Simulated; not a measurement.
# CaO (Fm-3m): Cu_Ca, q = 0, part 2 of 2

Aim: the structure, spin and electronic states of Cu_Ca in CaO (Fm-3m) with charge 0. The model is a cell of 54 host atoms with 1 Ca taken out and 1 Cu put in.

Plane-wave PAW DFT, r2SCAN; relaxation and single points of a defect supercell.

So far: Set-up; Relaxing the atoms, r2SCAN.

### 2. Relaxing the atoms, r2SCAN (continued)

Level of this step: plane-wave PAW DFT, r2SCAN; relaxation of all atoms of a defect supercell; PAW set soft_1.

Step by step:

| step | energy less that of the first step (eV) | largest force component (eV/Å) |
| --- | --- | --- |
| 1 | 0.0000 | 0.7831 |
| 2 | 0.4319 | 1.3229 |
| 3 | -0.6741 | 0.4601 |
| 4 | -0.8121 | 0.3202 |
| 5 | -0.8513 | 0.1881 |
| 6 | -0.8686 | 0.0650 |
| 7 | -0.8715 | 0.0274 |
| 8 | -0.8719 | 0.0102 |

Relaxation step 2 was tried and not accepted.

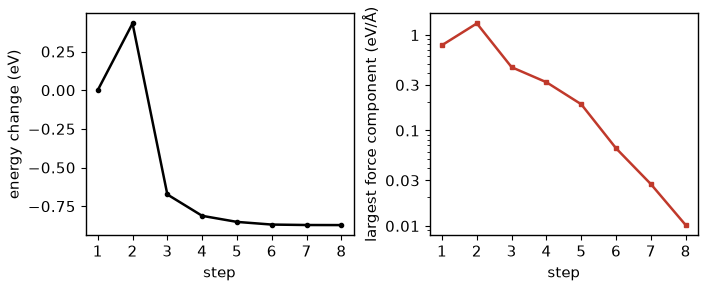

Energy and largest force along the relaxation.

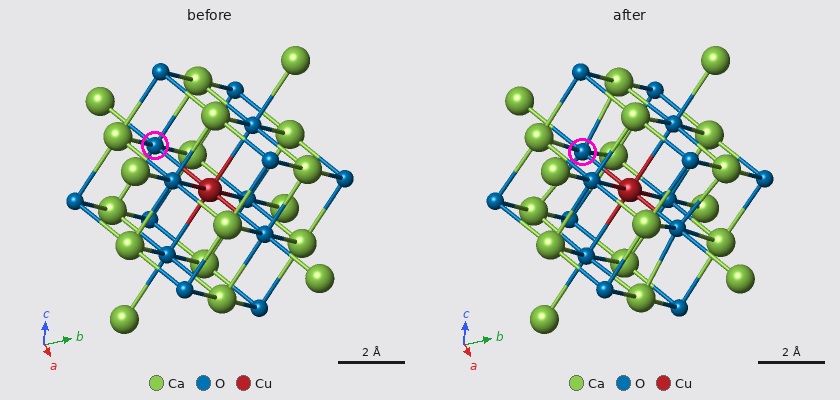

Before and after: the atoms that start within 5 Å of the centre. O28, which moves most, is ringed if it is among them.

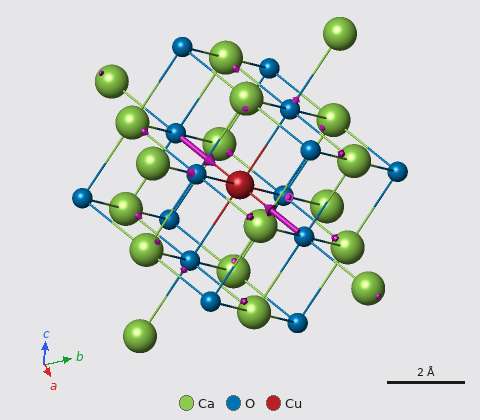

Displacements in the relaxation from the typed sites near the centre, exaggerated, the mean shift taken out; the longest in the cell stands for 0.33 Å.

The atoms that moved most (Å, from the sites as typed, ahead of the random displacement, the mean shift of all atoms taken out):

| atom | dx | dy | dz | length |
| --- | --- | --- | --- | --- |
| O28 | -0.001 | 0.000 | 0.328 | 0.328 |
| O50 | 0.000 | 0.001 | -0.327 | 0.327 |
| O32 | -0.002 | -0.061 | 0.000 | 0.061 |
| O46 | 0.001 | 0.059 | 0.001 | 0.059 |
| O34 | 0.051 | 0.001 | 0.000 | 0.051 |
| Ca37 | 0.000 | 0.006 | -0.050 | 0.050 |
| Ca33 | -0.001 | 0.006 | 0.050 | 0.050 |
| Ca35 | -0.007 | 0.000 | 0.049 | 0.050 |

The largest force component ends at 0.0102 eV/Å, within the tolerance of 0.02 eV/Å. The energy fell by 0.87 eV, counted from the randomly displaced start.

Neighbours of Cu51 at the end:

| atom | distance (Å) |
| --- | --- |
| O28 | 2.069 |
| O50 | 2.071 |
| O44 | 2.446 |
| O34 | 2.450 |
| O46 | 2.454 |
| O32 | 2.461 |
| Ca47 | 3.350 |
| Ca15 | 3.350 |
| Ca45 | 3.350 |
| Ca13 | 3.351 |
| Ca35 | 3.352 |
| Ca39 | 3.353 |
| Ca37 | 3.353 |
| Ca33 | 3.353 |
| Ca9 | 3.359 |
| Ca53 | 3.361 |

### 3. Levels and charges at this geometry

The relaxed structure is kept and the sampling changed to a 2×2×2 shifted mesh. This run also reports how far each state near the gap is spread, and the spin density at the nuclei.

The sampling is now a 2×2×2 shifted mesh.

q0_M1.point/input.yaml reads:

```yaml
crystal:
  checkpoint: "../q0_M1.relax.run"
  host: checkpoint
basis:
  ecutwfc: 500
  xc_grid: 2
hamiltonian:
  xc: r2scan
  pseudopotentials: { kind: paw, paw: { folder: soft_1 } }
kpoints:
  mp_grid: { grid: [2, 2, 2], shift: [0.5, 0.5, 0.5] }
magnetization:
  spin_polarized: true
  initial_magnetization: 1
  spin_locking: { lock_magnetization: hard }
scf:
  occupations: { method: fermi_dirac, width: 0.01 }
  max_iter: 100
output:
  forces: true
  eigenvalues: true
  charged_corrections:
    epsilon: 3.85
    static_epsilon: 16.67
    defect_position: [0.666667, 0.666667, 0.333333]
  eigenstates: { localisation: true }
  populations: true
  efg: {}
checkpoint:
  read: "../q0_M1.relax.run"
  write: "../q0_M1.point.run"
  compress: false
  write_wavefunctions: false
  write_every: 100000
```

Command:

```console
$ dft run input.yaml --threads 8 --pin off --max-ram 15073MiB --backend cpu --events-out ev --progress --plain --runs-dir out
```

Numbers of over 12 decimals in the logs are rounded to 6 here.

Output:

```text
[...]
crystal.checkpoint: the structure is that of <dir>, a `relax` run, at its step 8: its result, under r2scan at a charge of 0 e; 54 atoms read, 1 with a starting moment; crystal.structure_sha256 for this input is
[...]
Crystal: 54 atoms, lattice volume = 744.345 Å³
Basis set: ecut = 500 eV, 18883 PW (Γ), exchange–correlation on 150×150×150 points (8 copies of the dense FFT grid, shifted against one another)
Bands: 275, of which v1, the nominal top of the filled ones, is band 221 counted from 1 (220 counted from 0)
Symmetry: 1 space group operations
[...]
k-points: 4 of 8 (time reversal used)
[...]
Stability of the state it starts from, as read at its close in the collinear treatment: not read, because the mixer in use, unlike msr1, does not test its closes by its own steps (another_mixer); its run was given moments
Starting moments: Σ|m| = 1 μB on 1 of 54 sites; this step starts from the density that it was given
[...]
SCF iter   8: F=-69444.044535 eV  HF=-69444.044535 eV  |F-HF|=1.28e-8  |Δ(HF+E_count)|=   1.83e-7  Δρ=1.15e-6 (↑9.79e-7 ↓1.15e-6)  dr2=1.60e-8  dr2_τ=3.14e-10  dr2_m=2.97e-10  M=1.000 μB ∫|m|=1.139 μB  ethr=2.27e-11  ⟨swp⟩=17.5  Hψ=12831  notcnv=0
SCF 1 converged in 8 iterations: F = -69444.044535 eV  dr2 = 1.60e-8
[...]
this state was not tested for a lower state beside it, because the mixer in use, unlike msr1, does not test its closes by its own steps (another_mixer; see scf.mixing.algorithm and scf.lower_state_search)
SCF converged after 8 iterations
Magnetization: 1.0000 μB (221.0000 up, 220.0000 down)
Absolute magnetization: 1.1352 μB (∫|ρ↑−ρ↓|, with the PAW one-centre terms)
[...]
Per-site moments (μB) at R_I (Å): [(0.00133085, 0.977339), (0.000436154, 0.986728), (-1.557828836515936e-5, 0.987592), [... 51 left out ...]
Free energy (F): -69444.044535 eV
[...]
Internal energy: -69444.044535 eV  (E = F + TS)
E sigma→0 (E₀):  -69444.044535 eV
Fermi energy:    8.527382 (↑ 9.749325, ↓ 8.527382) eV
[...]
--- Forces (eV/Å), atoms counted from 1 ---
  atom   1  Ca    -0.00003861    -0.00047627    -0.00965813
  atom   2  O      0.00042428    -0.00026823    -0.00213558
  [... 10 atoms left out ...]
  atom  13  Ca     0.00258056    -0.00110310     0.00444292
  [... 1 atom left out ...]
  atom  15  Ca    -0.00033977    -0.00024107     0.00378783
  [... 12 atoms left out ...]
  atom  28  O      0.00218032    -0.00034047    -0.01614194
  [... 3 atoms left out ...]
  atom  32  O      0.01314411     0.01481164    -0.00059099
  [... 1 atom left out ...]
  atom  34  O     -0.00581044    -0.01202121    -0.00183458
  [... 4 atoms left out ...]
  atom  39  Ca    -0.00180011    -0.00057990     0.00399631
  [... 4 atoms left out ...]
  atom  44  O      0.00241139     0.01169844     0.00287325
  [... 1 atom left out ...]
  atom  46  O     -0.01035938    -0.01463922    -0.00702004
  [... 3 atoms left out ...]
  atom  50  O      0.00151971    -0.00224502     0.00999870
  atom  51  Cu    -0.00012729    -0.00250897     0.00597901
  [... 3 atoms left out ...]
  max |Σ_I F_I| component: 2.26e-2 eV/Å
--- PAW observables at the nuclei: V_zz in 10²¹ V/m², potentials from the cell's mean, atoms counted from 1 ---
  [... 24 lines on atoms farther from the defect left out ...]
  atom  13  Ca V_zz =    +1.226433   η = 0.5023   by run symmetry: allowed
            electrostatic potential = -2216.622183 V   contact ρ = 41614.008628 e/Å³   contact ρ_s (e/Å³): all electrons -0.015075, valence -0.015782
  [... 2 lines on atoms farther from the defect left out ...]
  atom  15  Ca V_zz =    +1.207256   η = 0.5276   by run symmetry: allowed
[...]
atom  28  O  V_zz =    +7.840474   η = 0.0033   by run symmetry: allowed
[...]
atom  32  O  V_zz =    +3.107312   η = 0.1449   by run symmetry: allowed
[...]
atom  34  O  V_zz =    +3.272922   η = 0.1438   by run symmetry: allowed
[...]
atom  39  Ca V_zz =    +1.225291   η = 0.5119   by run symmetry: allowed
[...]
atom  44  O  V_zz =    +3.299020   η = 0.1423   by run symmetry: allowed
[...]
atom  46  O  V_zz =    +3.146355   η = 0.1441   by run symmetry: allowed
[...]
atom  50  O  V_zz =    +7.832834   η = 0.0025   by run symmetry: allowed
[...]
atom  51  Cu V_zz =   +18.096690   η = 0.0386   by run symmetry: allowed
[...]
--- Band table (eV; the first three rows and the last of 8) ---
[...]
[... further k-points left out ...]
--- Löwdin populations: 54 sites ---
  site symbol       q [e]    m [muB]
     0     Ca      8.3331     0.0014
     1      O      7.3668     0.0005
  [... 10 atoms left out ...]
    12     Ca      8.3371    -0.0006
  [... 1 atom left out ...]
    14     Ca      8.3371    -0.0006
  [... 12 atoms left out ...]
    27      O      7.2581     0.1146
  [... 3 atoms left out ...]
    31      O      7.3282     0.0480
  [... 1 atom left out ...]
    33      O      7.3259     0.0514
  [... 4 atoms left out ...]
    38     Ca      8.3371    -0.0006
  [... 4 atoms left out ...]
    43      O      7.3257     0.0517
  [... 1 atom left out ...]
    45      O      7.3278     0.0484
  [... 3 atoms left out ...]
    49      O      7.2583     0.1142
    50     Cu     17.9078     0.5739
  [... 3 atoms left out ...]
  spilling = 0.017664 (of n_electrons = 441.000000)
```

Wall time 2 min (8 threads of Arm Neoverse V2, shared host); peak memory 8.9 GiB.

In the SCF lines HF is the Harris–Foulkes energy and dr2 the Hartree energy of the density residual, in eV; the loop may stop once dr2 is under the threshold and the program's other checks hold. Hψ counts applications of the Hamiltonian.

Under r2SCAN at a 2×2×2 shifted mesh the largest force component on this structure is 0.02 eV/Å.

From eigenstates.tsv, first k-point; energies on the run's zero. The participation number counts the atoms that a state is spread over, of 54; bands count from 0.

| spin | band | energy (eV) | occupation | participation | largest share on | share |
| --- | --- | --- | --- | --- | --- | --- |
| down | 214 | 7.099 | 1.00 | 13.1 | Cu51 | 0.19 |
| down | 215 | 7.138 | 1.00 | 26.1 | Cu51 | 0.11 |
| down | 216 | 7.207 | 1.00 | 6.8 | Cu51 | 0.35 |
| down | 217 | 7.295 | 1.00 | 29.6 | O4 | 0.05 |
| down | 218 | 7.298 | 1.00 | 28.0 | O36 | 0.06 |
| down | 219 | 8.025 | 1.00 | 3.4 | Cu51 | 0.50 |
| down | 220 | 9.037 | 0.00 | 2.5 | Cu51 | 0.62 |
| down | 221 | 12.132 | 0.00 | 44.5 | Ca1 | 0.03 |
| down | 222 | 12.136 | 0.00 | 44.1 | Ca29 | 0.04 |
| down | 223 | 12.170 | 0.00 | 42.9 | Ca25 | 0.03 |
| down | 224 | 12.591 | 0.00 | 42.1 | Ca1 | 0.04 |
| up | 215 | 7.040 | 1.00 | 23.3 | Cu51 | 0.09 |
| up | 216 | 7.136 | 1.00 | 28.1 | O36 | 0.06 |
| up | 217 | 7.269 | 1.00 | 29.2 | O4 | 0.05 |
| up | 218 | 7.270 | 1.00 | 27.4 | O4 | 0.05 |
| up | 219 | 7.478 | 1.00 | 7.8 | Cu51 | 0.24 |
| up | 220 | 7.603 | 1.00 | 5.1 | Cu51 | 0.36 |
| up | 221 | 12.130 | 0.00 | 44.4 | Ca1 | 0.03 |
| up | 222 | 12.134 | 0.00 | 44.1 | Ca29 | 0.04 |
| up | 223 | 12.168 | 0.00 | 43.0 | Ca25 | 0.03 |
| up | 224 | 12.588 | 0.00 | 43.4 | Ca1 | 0.04 |
| up | 225 | 12.591 | 0.00 | 41.6 | Ca29 | 0.05 |

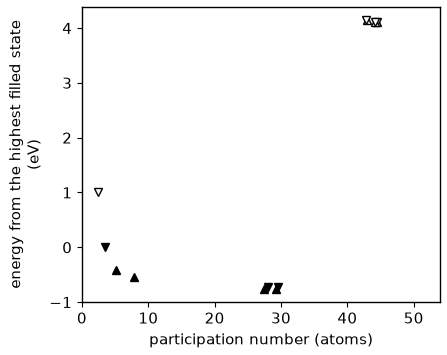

States next to the filling edge at the first k-point: energy against spread. Filled marks are occupied, open marks empty; triangles up and down are the spins.

Under r2SCAN at the first k-point of a 2×2×2 shifted mesh, the highest filled state is spin down, spread over 3 of 54 atoms, and the lowest empty one, 1.01 eV above it, is spin down, spread over 2 of 54 atoms.

Löwdin populations of the atoms near the centre, and their excess over far atoms of the same element, which can also hold differences between inequivalent host sites (the log counts sites from 0):

| atom | distance from the centre (Å) | electrons | excess |
| --- | --- | --- | --- |
| Cu51 | 0.00 | 17.908 | - |
| O50 | 2.07 | 7.258 | -0.108 |
| O28 | 2.07 | 7.258 | -0.108 |
| O44 | 2.45 | 7.326 | -0.041 |
| O34 | 2.45 | 7.326 | -0.041 |
| O46 | 2.45 | 7.328 | -0.039 |
| O32 | 2.46 | 7.328 | -0.038 |
| Ca15 | 3.35 | 8.337 | 0.001 |

The largest moments in the atoms' spheres: Cu51 0.63, O28 0.09, O50 0.09, O44 0.05, O34 0.05, O46 0.04 μB.

Contact couplings A = (2/3) μ0 ge μB gN μN ρs / (2S h), for each element's most abundant magnetic isotope:

| atom | isotope | distance from the centre (Å) | contact spin density (e/Å³) | A (MHz) |
| --- | --- | --- | --- | --- |
| Cu51 | 63Cu | 0.00 | -0.303 | -53.3 |
| O28 | 17O | 2.07 | 0.335 | -30.1 |
| O50 | 17O | 2.07 | 0.333 | -30.0 |
| O44 | 17O | 2.45 | 0.131 | -11.7 |
| O34 | 17O | 2.45 | 0.130 | -11.7 |
| O46 | 17O | 2.45 | 0.120 | -10.8 |
| O32 | 17O | 2.46 | 0.119 | -10.7 |
| Ca1 | 43Ca | 4.82 | 0.0340 | -1.5 |
| Ca29 | 43Ca | 4.82 | 0.0336 | -1.5 |
| Ca7 | 43Ca | 4.80 | 0.0301 | -1.3 |

From the caveats of place-levels on the r2SCAN run of this state at a 2×2×2 shifted mesh, each cut to its opening words:

- charge 0 (1 μB): its alignment with the host at atomic sites is doubtful: the cell is too small to show whether the defect's potential has decayed: take a larger one
- charge 0 (1 μB): flagged: stability check not made

### 4. Results

```
charge                                                                 : 0
total moment                                                           : 1.00 μB, locked in the input
energy gained in the first finished relaxation of this state as set up : 0.87 eV, from the randomly displaced start
largest displacement from the ideal sites                              : 0.33 Å
neighbours of Cu51                                                     : O 2.07, O 2.07, O 2.45, O 2.45, O 2.45, O 2.46 Å
move of Cu51 off its site                                              : 0.00 Å
highest filled state at the first k-point                              : spin down, spread over 3 of 54 atoms
lowest empty state at the first k-point                                : 1.01 eV above it, spin down, spread over 2 of 54 atoms
largest moment in an atom's sphere                                     : 0.63 μB on Cu51
largest contact hyperfine coupling                                     : -53 MHz (63Cu, Cu51)
```

What this shows: At charge 0 the cell relaxes by 0.87 eV from its start (a figure that depends in part on that start) in its first finished relaxation; after the last one (r2SCAN) atoms stand up to 0.33 Å from the ideal sites; at the first k-point the highest filled state is spread over 3 of 54 atoms and the lowest empty one lies 1.01 eV above it. place-levels (r2SCAN) holds charge 0 at 1 μB, and puts (+1/0) at 0.54 eV and (0/−1) at 1.77 eV above the valence top, with a gap of 4.20 eV. The energy fell by 0.872 eV from the randomly displaced start; against the sites as typed, O28 ends farthest off, by 0.33 Å, once the mean shift is taken out. What this leaves open: r2SCAN makes the gap too small and tends to spread out bound carriers.

[Logs are printed without paths, hosts, clocks, repeated set-up lines and the standing remarks that a program may print on its own settings, such as how far it seeks lower states.]

[Hosts, paths, dates, database ids (printed as entryN), source tags and the programs' standing remarks are cut or masked in the printed files.]

[A defect's name tells the site on which it was built; relaxed atoms can leave that site.]

[For some hosts the program warned that the k-mesh of the response run may be too coarse for force constants and the static dielectric constant; such warnings are not shown here.]
